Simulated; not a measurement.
**C (slab): density, localisation and related maps**

Input file:

```
crystal:
  lattice:
    - [2.4657066092, 0.0, 0.0]
    - [-1.2328533046, 2.1182816454, 0.0]
    - [0.0, 0.0, 26.0000003142]
  atoms:
    - { symbol: C, position: [0.0, 0.0, 0.5] }
    - { symbol: C, position: [0.6666666667, 0.3333333333, 0.5] }
  periodic: [true, true, false]
basis:
  ecutwfc: 420
kpoints:
  mp_grid: { grid: [21, 21, 1] }
hamiltonian:
  xc: pbe
  dispersion: d3bj
scf:
  occupations: { method: gaussian, width: 0.1 }
output:
  forces: true
  stress: true
  eigenvalues: true
  write_density: true
  write_potential: true
  elf: true
  volumetric_format: npy
relax:
  adjacent_minimum: "off"
  f_tol: 0.003
  max_steps: 40
```

Run with:

```sh
dft run input.yaml --threads 1 --pin off --max-ram 2560MiB --backend cpu --events-out ev --progress --plain --runs-dir out
```

The fields are those of the relaxed geometry.

Changed on purpose from its base cell (strain along y -0.008, atoms relaxed).

The calculation used DFT PBE+D3(BJ), scalar-relativistic, plane waves, PAW.

Core electrons are frozen (PAW), and the valence fields are smoothed inside the atomic spheres.

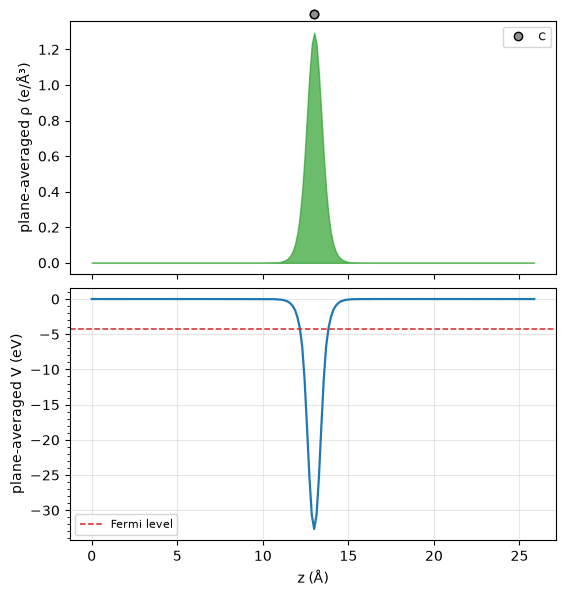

Figure 1. Plane average of the electrostatic potential (local pseudopotential plus Hartree) felt by an electron and of the valence electron density across the slab. Circles mark the heights of the atoms.

**How far above the Fermi level of the calculation is the vacuum level?**

4.2 eV.

**What are the slab's thickness and the vacuum gap?**

The outermost nuclei are 0.0 Å apart, in 1 atomic plane; the vacuum between periodic images is 26.0 Å wide.

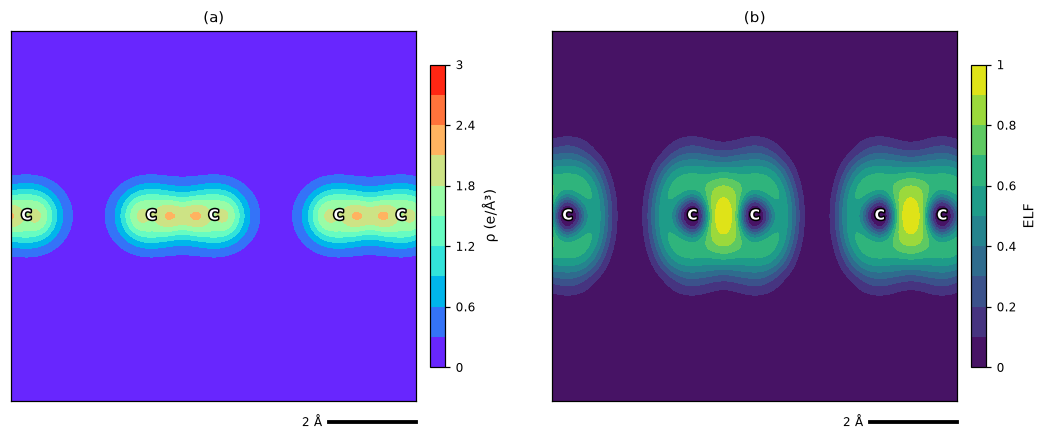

Figure 2. (a) valence charge density (pseudo); (b) ELF on the (110) plane of the calculation cell, a cut from vacuum to vacuum.

**Interpret the plot.**

- The plane passes through C nuclei.
- C–C (1.42 Å): ρ at the midpoint is about 2 e/Å³; the ELF peaks at about 0.95 between the atoms, as expected for localised, covalent bonding.
- The density dies away to nearly zero in the vacuum.

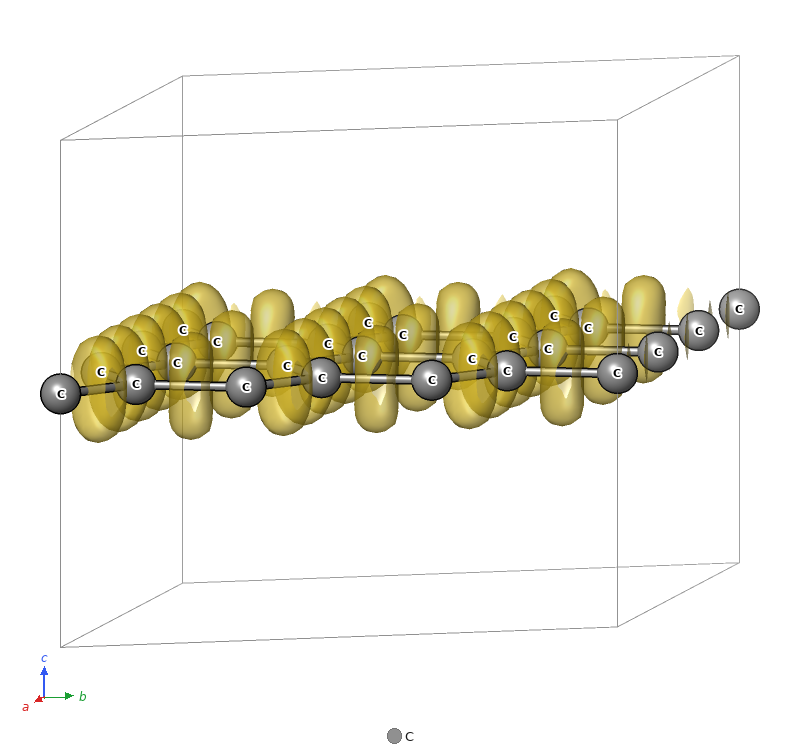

Figure 3. Isosurface of the ELF at 0.8 (yellow), seen slightly off an axis. Only the valence region is drawn (cores and ρ < 0.01 e/Å³ removed). Sticks mark near contacts.

**What do the ELF domains correspond to?**

At this value the surface marks out three regions between bonded C–C atoms (shared pairs), counted in one cell of 2 atoms. Counts are for one cell; the picture repeats the cell along the surface.


C–C (1.41 Å): the ELF peaks at about 0.95 between the atoms; localised, covalent bonding.

Timing: the PBE+D3(BJ) relaxation behind this (2 atoms in its input) took 34 s on one thread of Arm Neoverse V2. The host was shared with other jobs. The program was a development build.
